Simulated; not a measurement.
# AlOCl (Pmmn): what size, symmetry and threads cost in G0W0

How does the cost of G0W0 grow with the cell? The test case is AlOCl (Pmmn).

Main program and level: unnamed code; G0W0 on LDA, plane waves, PAW.

### 1. The structure

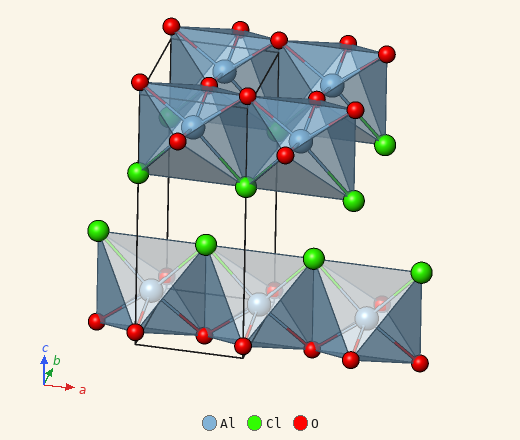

The starting structure, seen slightly off an axis (aluminium light blue, chlorine green, oxygen red). 2×1×1 cells are drawn. Some periodic images of atoms are drawn too.

The cell and positions are those that the Materials Project relaxed with its own functionals (PBE, PBE+U or r2SCAN), kept fixed. The default PAW set here is soft_2. Its files were made with PBE.

### 2. 6 atoms (1×1×1 cells), 4×4×2 mesh

Now the one-shot GW correction: screening in the RPA, then the self-energy of the levels asked for.

Input file input.yaml:

```yaml
crystal:
  lattice:
    - [3.14144015, 0.0, 0.0]
    - [0.0, 3.61902334, 0.0]
    - [0.0, 0.0, 7.9259866]
  atoms:
    - { symbol: Al, position: [0.5, 0.0, 0.89637342] }
    - { symbol: Al, position: [0.0, 0.5, 0.10362658] }
    - { symbol: Cl, position: [0.0, 0.0, 0.68555088] }
    - { symbol: Cl, position: [0.5, 0.5, 0.31444912] }
    - { symbol: O, position: [0.5, 0.5, 0.95138875] }
    - { symbol: O, position: [0.0, 0.0, 0.04861125] }
kpoints:
  mp_grid: { grid: [4, 4, 2] }
hamiltonian:
  xc: lda
scf:
  occupations: { method: fixed }
gw:
  n_empty_bands: 95
  ecut_chi: 60.0
  qp_bands: [v1, c1]
  qp_kpoints: band_edges
  screening: { model: contour_deformation }
```

Started as:

```
$ dft run input.yaml --threads 16 --pin off --max-ram 36864MiB --backend cpu --events-out ev --progress --plain --runs-dir out
```

Numbers of over 12 decimals in the logs are rounded to 6 here.

Output:

```text
Engine: dft, aarch64-unknown-linux-gnu
Pseudopotentials: kind: paw
Pseudopotential: Al, paw, valence charge 3, recommended cutoff 420 eV (normal), Al.paw
Pseudopotential: Cl, paw, valence charge 7, recommended cutoff 420 eV (normal), Cl.paw
Pseudopotential: O, paw, valence charge 6, recommended cutoff 420 eV (normal), O.paw
Functional definition: SPW92
  exchange = slater_x
  correlation = pw_c
Crystal: 6 atoms, lattice volume = 90.110 Å³
Basis set: ecut = 420 eV, 1745 PW (Γ)
Bands: 22, of which v1, the nominal top of the filled ones, is band 16 counted from 1 (15 counted from 0)
Symmetry: 8 space group operations
Space group: Pmmn (ITA 59), of the structure as read, at distance tolerance 4.5e-5 Å
k-points: 18 of 32
Non-local potential: Al, projectors of the file, l = 0: 2, l = 1: 2, l = 2: 1
Non-local potential: Cl, projectors of the file, l = 0: 2, l = 1: 2, l = 2: 2
Non-local potential: O, projectors of the file, l = 0: 2, l = 1: 2, l = 2: 1
PAW form: soft (Blöchl's): semilocal exchange-correlation on the pseudo side does not see the compensation charge
PAW frozen core: Al, regenerated for the run's functional, and the local potential with it (the file was generated under x = pbe(κ = 0.804, μ = 0.219515), c = pbe(β = 0.066725))
PAW frozen core: Cl, regenerated for the run's functional, and the local potential with it (the file was generated under x = pbe(κ = 0.804, μ = 0.219515), c = pbe(β = 0.066725))
PAW frozen core: O, regenerated for the run's functional, and the local potential with it (the file was generated under x = pbe(κ = 0.804, μ = 0.219515), c = pbe(β = 0.066725))
PAW one-centre angular grid: Al, 110 points (default); XC on 64 Gauss nodes
PAW one-centre angular grid: Cl, 110 points (default); XC on 64 Gauss nodes
PAW one-centre angular grid: O, 110 points (default); XC on 64 Gauss nodes
Initial density: superposition of atomic densities (neutral atoms: chi_scale 0, normalization atom), corrected by the library's trained network
Initial wavefunctions: pseudopotential atomic-orbital guess
Functional: x = slater, c = lda
SCF iter   1: F=—  HF=-4234.083886 eV  |F-HF|=—  |Δ(HF+E_count)|=         —  Δρ=1.07e-2  dr2=9.15e-2  ethr=1.77e-3  ⟨swp⟩=5.2  Hψ=1842  notcnv=0  defer=64
preconditioner: auto → none  [insulator: Δε(μ)=5.513 eV  Ē_g=14.378 eV  n_scr=16 (ndim 8)  ℏωp=22.1 eV  f_vac=0.053  ε∞_Penn≈3.4]
SCF iter   2: F=—  HF=-4234.060412 eV  |F-HF|=—  |Δ(HF+E_count)|=   2.35e-2  Δρ=5.54e-3  dr2=1.51e-2  ethr=2.86e-4  ⟨swp⟩=2.0  Hψ=859  notcnv=0  defer=69
SCF iter   3: F=—  HF=-4234.056045 eV  |F-HF|=—  |Δ(HF+E_count)|=   4.37e-3  Δρ=1.76e-3  dr2=1.61e-3  ethr=4.73e-5  ⟨swp⟩=2.0  Hψ=682  notcnv=0  defer=71
SCF iter   4: F=—  HF=-4234.055769 eV  |F-HF|=—  |Δ(HF+E_count)|=   2.76e-4  Δρ=6.81e-4  dr2=7.09e-4  ethr=5.03e-6  ⟨swp⟩=2.6  Hψ=639  notcnv=0  defer=72
SCF iter   5: F=—  HF=-4234.055588 eV  |F-HF|=—  |Δ(HF+E_count)|=   1.81e-4  Δρ=1.05e-4  dr2=8.55e-6  ethr=2.22e-6  ⟨swp⟩=2.0  Hψ=511  notcnv=0  defer=72
SCF iter   6: F=—  HF=-4234.055586 eV  |F-HF|=—  |Δ(HF+E_count)|=   1.93e-6  Δρ=2.81e-5  dr2=3.15e-7  ethr=2.67e-8  ⟨swp⟩=2.1  Hψ=635  notcnv=0  defer=38
SCF iter   7: F=-4234.055586 eV  HF=-4234.055587 eV  |F-HF|=9.37e-9  |Δ(HF+E_count)|=   7.96e-9  Δρ=5.62e-6  dr2=1.76e-8  ethr=3.13e-10  ⟨swp⟩=10.5  Hψ=1653  notcnv=0
SCF 1 converged in 7 iterations: F = -4234.055586 eV  dr2 = 1.76e-8
[...]
NSCF: frozen V_eff on 18 k-points
G₀W₀ screening: q 1/18
[... further progress lines ...]
SCF converged after 7 iterations
Free energy (F): -4234.055586 eV
Harris-Foulkes:  -4234.055587 eV  (|F-HF|=9.37e-9)
Internal energy: -4234.055586 eV  (E = F + TS)
E sigma→0 (E₀):  -4234.055586 eV
Fermi energy:    3.466725 eV
--- Per-component energies (eV) ---
  E_band       = -75.684594
  E_kinetic    = 731.578875
  E_local      = -1791.374712  (includes V_loc(G=0)·N_el)
  E_nonlocal   = 179.425521
  E_hartree    = 688.690745
  E_xc         = -439.772165
  E_vxc        = -493.674356  (∫ρ·V_xc dr)
  E_paw        = -2432.218791  (= ΣΔE_a)
  E_vpaw       = -79.025386  (= ΣTr[D̂ρ^β])
  E_aug_tail   = 0.005298  (compensation charges beyond the density's cutoff)
  E_ewald      = -1171.076617
  E_core_change = 0.686260  (= ΣΔE_core)
  E_smearing   = -0.000000  (= −TS)
  E_closure    = 0.000000  (closes the sum)
  Σ components = -4234.055586   (vs F -4234.055586, Δ=0.00e0)
--- Band table (eV; the first three rows and the last of 18) ---
  k-point 0: bands = [... 12 lower, 3.0153, 3.1401, 3.1566, 3.2157, 9.0363, 10.1898, 11.0503, 12.1002, ... 2 higher]
  k-point 1: bands = [... 12 lower, 2.9504, 3.1187, 3.1224, 3.2547, 9.9229, 10.1067, 10.9273, 11.8488, ... 2 higher]
  k-point 2: bands = [... 12 lower, 2.4939, 2.8412, 3.1684, 3.1861, 10.2094, 10.8945, 11.3140, 11.9708, ... 2 higher]
  k-point 17: bands = [... 12 lower, 2.3660, 2.3660, 2.5866, 2.5866, 10.3747, 10.3747, 11.1112, 11.1112, ... 2 higher]
--- G₀W₀: contour deformation, 5 samples at zero and on the imaginary axis and 1 off it, 32 q-points, 95 empty bands' worth ---
  eigenvalues of the whole cell's RPA ε∞ on this k-mesh (on a slab, of 1 + 4πα/V) = 2.7944, 2.8777, 3.4657; static W/v taken at q = 0 is 0.324557
  bands read: the sum over 111 bands ends inside a degenerate multiplet in 10 slots, whose members it reads at an even weight; the widest, k=4: bands 111 to 112 (counted from 1) at 1/2 each
  gw.qp_kpoints: band_edges: 12 of 18 stored k-points solved, in 1 pass; an edge of the gap read off the rows below is read off those points alone
    valence top: of the k-points left out ik 8 came nearest to being solved in a further pass, in band 16 (counted from 1, as in the quasiparticle table): it holds the edge there only if its correction is more favourable than any solved in that band by at least 0.373 eV; those differ by 0.253 eV
    conduction bottom: of the k-points left out ik 17 came nearest to being solved in a further pass, in band 17 (counted from 1, as in the quasiparticle table): it holds the edge there only if its correction is more favourable than any solved in that band by at least 1.338 eV; those differ by 0.523 eV
    ik  band        ε_KS         Σx   Σc(E_QP)       V_xc       Z   E_QP_lin       E_QP  E_QP is
     0    16      3.2157   -22.3060     3.0395   -18.2554  0.8126     2.1966     2.2046  root
     0    17      9.0363    -9.1586    -3.7243   -14.4127  0.8466    10.5812    10.5661  root
     1    16      3.2547   -21.6981     2.8509   -17.7839  0.8140     2.1826     2.1914  root
     1    17      9.9229   -10.6583    -3.8787   -16.3029  0.8386    11.7105    11.6888  root
     2    16      3.1861   -21.6308     2.8602   -17.6939  0.8136     2.1003     2.1094  root
     2    17     10.2094    -9.5487    -3.7780   -15.0644  0.8392    11.9686    11.9471  root
     3    16      3.2676   -21.7099     2.8441   -17.8042  0.8140     2.1973     2.2060  root
     3    17     10.4722    -9.9915    -3.8598   -15.6616  0.8380    12.3058    12.2825  root
     4    16      3.2173   -21.6233     2.8318   -17.7179  0.8139     2.1347     2.1437  root
     4    17     10.9212    -7.3514    -3.8897   -12.9829  0.8424    12.6853    12.6630  root
     5    16      3.2167   -21.6212     2.8315   -17.7159  0.8139     2.1340     2.1430  root
     5    17     11.0548    -8.2739    -3.8710   -13.9785  0.8385    12.9139    12.8884  root
     6    16      3.2385   -21.3169     3.0992   -16.9998  0.8076     2.0075     2.0207  root
     6    17     10.7467   -10.9586    -3.8753   -16.7688  0.8327    12.7098    12.6816  root
[...]
12    17     10.2177    -8.6519    -3.6386   -14.2009  0.8386    12.1544    12.1282  root
    13    16      3.4654   -21.5105     3.0755   -17.2261  0.8084     2.2437     2.2565  root
    13    17     10.2240    -8.7416    -3.6551   -14.3118  0.8377    12.1657    12.1391  root
    15    16      2.8795   -21.2343     3.2287   -16.7416  0.8058     1.6006     1.6156  root
    15    17     10.1428    -7.7676    -3.7262   -13.3492  0.8414    12.0227    11.9982  root
```

Wall time 4.3 s (16 threads of Arm Neoverse V2, shared host); peak memory 0.85 GiB.

This step gave:

* bands summed: 111
* RPA ε∞ on this mesh (eigenvalues): 2.794, 2.878, 3.466
* plane waves in the screening matrix: 85
* q-points in the mesh: 32
* G0W0 gap on the mesh: 8.308 eV
* k of the valence top: -0.5, 0, 0
* k of the conduction bottom: 0, 0, 0
* starting gap on the mesh: 5.570 eV
* Z at the valence top: 0.8084
* Z at the conduction bottom: 0.8466
* least direct G0W0 gap on the computed points: 8.361 eV

The gap on the mesh goes from 5.57 eV to 8.31 eV, a correction of +2.74 eV. Between the two edge states, bare exchange in place of the xc potential would open the gap by 9.54 eV, and correlation takes back 6.80 eV.

### 3. No symmetry, 4×4×2 mesh

input.yaml: that of step 2 with these lines changed.

```diff
@@ -12,2 +12,3 @@
     - { symbol: O, position: [0.0, 0.0, 0.04861125] }
+  symmetry: { detect: false }
 kpoints:
```

Output:

```text
[...]
Crystal: 6 atoms, lattice volume = 90.110 Å³
Basis set: ecut = 420 eV, 1745 PW (Γ)
Bands: 22, of which v1, the nominal top of the filled ones, is band 16 counted from 1 (15 counted from 0)
Symmetry: 1 space group operations
k-points: 20 of 32 (time reversal used)
[...]
3    17     10.4722    -9.9915    -3.8598   -15.6616  0.8380    12.3058    12.2825  root
[...]
15    16      3.4654   -21.5105     3.0755   -17.2261  0.8084     2.2437     2.2565  root
    15    17     10.2240    -8.7416    -3.6551   -14.3118  0.8377    12.1657    12.1391  root
    17    16      2.8795   -21.2343     3.2287   -16.7416  0.8058     1.6006     1.6156  root
    17    17     10.1428    -7.7676    -3.7262   -13.3492  0.8414    12.0227    11.9982  root
[key lines of the parts left out:]
SCF converged after 7 iterations
Free energy (F): -4234.055586 eV
Fermi energy:    3.466729 eV
```

Wall time 6.8 s (16 threads); peak memory 1.2 GiB.

Numbers from this step:

| Property | Result |
| --- | --- |
| bands summed | 111 |
| RPA ε∞ on this mesh (eigenvalues) | 2.794, 2.878, 3.466 |
| plane waves in the screening matrix | 85 |
| G0W0 gap on the mesh | 8.308 eV |
| k of the valence top | -0.5, 0, 0 |
| k of the conduction bottom | 0, 0, 0 |
| starting gap on the mesh | 5.570 eV |
| least direct G0W0 gap on the computed points | 8.361 eV |

Against the run with 4×4×2 mesh, 95 empty bands, screening to 60 eV, the gap moves by +0.000 eV.

### 4. 1 thread, 4×4×2 mesh

input.yaml: that of step 3 with these lines changed.

```diff
@@ -12,3 +12,2 @@
     - { symbol: O, position: [0.0, 0.0, 0.04861125] }
-  symmetry: { detect: false }
 kpoints:
```

Started as:

```
$ dft run input.yaml --threads 1 --pin off --max-ram 36864MiB --backend cpu --events-out ev --progress --plain --runs-dir out
```

Output:

```text
[...]
Crystal: 6 atoms, lattice volume = 90.110 Å³
Basis set: ecut = 420 eV, 1745 PW (Γ)
Bands: 22, of which v1, the nominal top of the filled ones, is band 16 counted from 1 (15 counted from 0)
Symmetry: 8 space group operations
[...]
k-points: 18 of 32
[...]
3    17     10.4722    -9.9915    -3.8598   -15.6616  0.8380    12.3058    12.2825  root
[...]
13    16      3.4654   -21.5105     3.0755   -17.2261  0.8084     2.2437     2.2565  root
    13    17     10.2240    -8.7416    -3.6551   -14.3118  0.8377    12.1657    12.1391  root
    15    16      2.8795   -21.2343     3.2287   -16.7416  0.8058     1.6006     1.6156  root
    15    17     10.1428    -7.7676    -3.7262   -13.3492  0.8414    12.0227    11.9982  root
[key lines of the parts left out:]
SCF converged after 7 iterations
Free energy (F): -4234.055586 eV
Fermi energy:    3.466725 eV
```

It took 30 s on 1 thread; peak memory 0.35 GiB.

Numbers from this step:

- bands summed: 111
- RPA ε∞ on this mesh (eigenvalues): 2.794, 2.878, 3.466
- plane waves in the screening matrix: 85
- G0W0 gap on the mesh: 8.308 eV
- k of the valence top: -0.5, 0, 0
- k of the conduction bottom: 0, 0, 0
- starting gap on the mesh: 5.570 eV
- least direct G0W0 gap on the computed points: 8.361 eV

Against the run with 4×4×2 mesh, 95 empty bands, screening to 60 eV, the gap moves by +0.000 eV.

### 5. 2 threads, 4×4×2 mesh

input.yaml is that of step 4.

Started as:

```
$ dft run input.yaml --threads 2 --pin off --max-ram 36864MiB --backend cpu --events-out ev --progress --plain --runs-dir out
```

Output:

```text
[...]
Crystal: 6 atoms, lattice volume = 90.110 Å³
Basis set: ecut = 420 eV, 1745 PW (Γ)
Bands: 22, of which v1, the nominal top of the filled ones, is band 16 counted from 1 (15 counted from 0)
Symmetry: 8 space group operations
[...]
k-points: 18 of 32
[...]
3    17     10.4722    -9.9915    -3.8598   -15.6616  0.8380    12.3058    12.2825  root
[...]
13    16      3.4654   -21.5105     3.0755   -17.2261  0.8084     2.2437     2.2565  root
    13    17     10.2240    -8.7416    -3.6551   -14.3118  0.8377    12.1657    12.1391  root
    15    16      2.8795   -21.2343     3.2287   -16.7416  0.8058     1.6006     1.6156  root
    15    17     10.1428    -7.7676    -3.7262   -13.3492  0.8414    12.0227    11.9982  root
[key lines of the parts left out:]
SCF converged after 7 iterations
Free energy (F): -4234.055586 eV
Fermi energy:    3.466725 eV
```

Wall time 16 s (2 threads); peak memory 0.37 GiB.

(Unchanged from step 3.)

Against the run with 4×4×2 mesh, 95 empty bands, screening to 60 eV, the gap moves by +0.000 eV.

### 6. 4 threads, 4×4×2 mesh

input.yaml is that of step 5.

Started as:

```
$ dft run input.yaml --threads 4 --pin off --max-ram 36864MiB --backend cpu --events-out ev --progress --plain --runs-dir out
```

Output:

```text
[...]
Crystal: 6 atoms, lattice volume = 90.110 Å³
Basis set: ecut = 420 eV, 1745 PW (Γ)
Bands: 22, of which v1, the nominal top of the filled ones, is band 16 counted from 1 (15 counted from 0)
Symmetry: 8 space group operations
[...]
k-points: 18 of 32
[...]
3    17     10.4722    -9.9915    -3.8598   -15.6616  0.8380    12.3058    12.2825  root
[...]
13    16      3.4654   -21.5105     3.0755   -17.2261  0.8084     2.2437     2.2565  root
    13    17     10.2240    -8.7416    -3.6551   -14.3118  0.8377    12.1657    12.1391  root
    15    16      2.8795   -21.2343     3.2287   -16.7416  0.8058     1.6006     1.6156  root
    15    17     10.1428    -7.7676    -3.7262   -13.3492  0.8414    12.0227    11.9982  root
[key lines of the parts left out:]
SCF converged after 7 iterations
Free energy (F): -4234.055586 eV
Fermi energy:    3.466725 eV
```

Run time: 9.2 s. Hardware: 4 threads; peak memory 0.44 GiB; 33 s of CPU time.

(Unchanged from step 3.)

Against the run with 4×4×2 mesh, 95 empty bands, screening to 60 eV, the gap moves by +0.000 eV.

### 7. 8 threads, 4×4×2 mesh

input.yaml is that of step 6.

Started as:

```
$ dft run input.yaml --threads 8 --pin off --max-ram 36864MiB --backend cpu --events-out ev --progress --plain --runs-dir out
```

Output:

```text
[...]
Crystal: 6 atoms, lattice volume = 90.110 Å³
Basis set: ecut = 420 eV, 1745 PW (Γ)
Bands: 22, of which v1, the nominal top of the filled ones, is band 16 counted from 1 (15 counted from 0)
Symmetry: 8 space group operations
[...]
k-points: 18 of 32
[...]
3    17     10.4722    -9.9915    -3.8598   -15.6616  0.8380    12.3058    12.2825  root
[...]
13    16      3.4654   -21.5105     3.0755   -17.2261  0.8084     2.2437     2.2565  root
    13    17     10.2240    -8.7416    -3.6551   -14.3118  0.8377    12.1657    12.1391  root
    15    16      2.8795   -21.2343     3.2287   -16.7416  0.8058     1.6006     1.6156  root
    15    17     10.1428    -7.7676    -3.7262   -13.3492  0.8414    12.0227    11.9982  root
[key lines of the parts left out:]
SCF converged after 7 iterations
Free energy (F): -4234.055586 eV
Fermi energy:    3.466725 eV
```

Wall time 5.8 s (8 threads); peak memory 0.57 GiB.

This step gave:

- bands summed: 111
- RPA ε∞ on this mesh (eigenvalues): 2.794, 2.878, 3.466
- plane waves in the screening matrix: 85
- G0W0 gap on the mesh: 8.308 eV
- k of the valence top: -0.5, 0, 0
- k of the conduction bottom: 0, 0, 0
- starting gap on the mesh: 5.570 eV
- least direct G0W0 gap on the computed points: 8.361 eV

Against the run with 4×4×2 mesh, 95 empty bands, screening to 60 eV, the gap moves by +0.000 eV.

### 8. 12 atoms (2×1×1 cells), 2×4×2 mesh

Input file input.yaml:

```yaml
crystal:
  lattice:
    - [6.2828803, 0.0, 0.0]
    - [0.0, 3.61902334, 0.0]
    - [0.0, 0.0, 7.9259866]
  atoms:
    - { symbol: Al, position: [0.25, 0.0, 0.89637342] }
    - { symbol: Al, position: [0.0, 0.5, 0.10362658] }
    - { symbol: Cl, position: [0.0, 0.0, 0.68555088] }
    - { symbol: Cl, position: [0.25, 0.5, 0.31444912] }
    - { symbol: O, position: [0.25, 0.5, 0.95138875] }
    - { symbol: O, position: [0.0, 0.0, 0.04861125] }
    - { symbol: Al, position: [0.75, 0.0, 0.89637342] }
    - { symbol: Al, position: [0.5, 0.5, 0.10362658] }
    - { symbol: Cl, position: [0.5, 0.0, 0.68555088] }
    - { symbol: Cl, position: [0.75, 0.5, 0.31444912] }
    - { symbol: O, position: [0.75, 0.5, 0.95138875] }
    - { symbol: O, position: [0.5, 0.0, 0.04861125] }
kpoints:
  mp_grid: { grid: [2, 4, 2] }
hamiltonian:
  xc: lda
scf:
  occupations: { method: fixed }
gw:
  n_empty_bands: 190
  ecut_chi: 60.0
  qp_bands: [v1, c1]
  qp_kpoints: band_edges
  screening: { model: contour_deformation }
```

Started as:

```
$ dft run input.yaml --threads 16 --pin off --max-ram 36864MiB --backend cpu --events-out ev --progress --plain --runs-dir out
```

Output:

```text
[...]
Crystal: 12 atoms, lattice volume = 180.220 Å³
Basis set: ecut = 420 eV, 3499 PW (Γ)
Bands: 44, of which v1, the nominal top of the filled ones, is band 32 counted from 1 (31 counted from 0)
Symmetry: 16 space group operations
[...]
k-points: 12 of 16
[...]
3    33     10.1428    -7.7675    -3.7263   -13.3491  0.8414    12.0226    11.9981  root
[...]
7    32      3.3402   -21.4951     3.1103   -17.1733  0.8077     2.1158     2.1288  root
     7    33     10.4910   -10.3459    -3.8428   -16.1705  0.8342    12.5019    12.4728  root
     9    32      3.0377   -22.4329     3.4156   -17.9036  0.8060     1.9130     1.9240  root
     9    33     11.1177    -9.9869    -3.9754   -16.0153  0.8311    13.2045    13.1707  root
[key lines of the parts left out:]
SCF converged after 7 iterations
Free energy (F): -8468.111173 eV
Fermi energy:    3.466802 eV
```

The job ended after 11 s (16 threads; peak memory 2 GiB).

This step gave:

- bands summed: 222
- RPA ε∞ on this mesh (eigenvalues): 2.794, 2.878, 3.466
- plane waves in the screening matrix: 193
- G0W0 gap on the mesh: 8.308 eV
- k of the valence top: 0, 0, 0
- k of the conduction bottom: 0, 0, 0
- starting gap on the mesh: 5.570 eV
- least direct G0W0 gap on the computed points: 8.308 eV

The gap on the mesh goes from 5.57 eV to 8.31 eV, a correction of +2.74 eV. Between the two edge states, bare exchange in place of the xc potential would open the gap by 9.54 eV, and correlation takes back 6.80 eV.

(Continued in part 2 of 2.)

[Paths, hosts, dates, memory and timing lines, banners, echoed tables and standing remarks are left out of the program output.]

[Logs are printed without paths, hosts, clocks, repeated set-up lines and the standing remarks that a program may print on its own settings, such as how far it seeks lower states.]

[Runs of the session that timed out or met a known fault of the program may be left out.]

[Cells called generated may have been cut or substituted from an entry of the Crystallography Open Database or the Materials Project.]

[Hosts, paths, dates, database ids (printed as entryN), source tags and the programs' standing remarks are cut or masked in the printed files.]
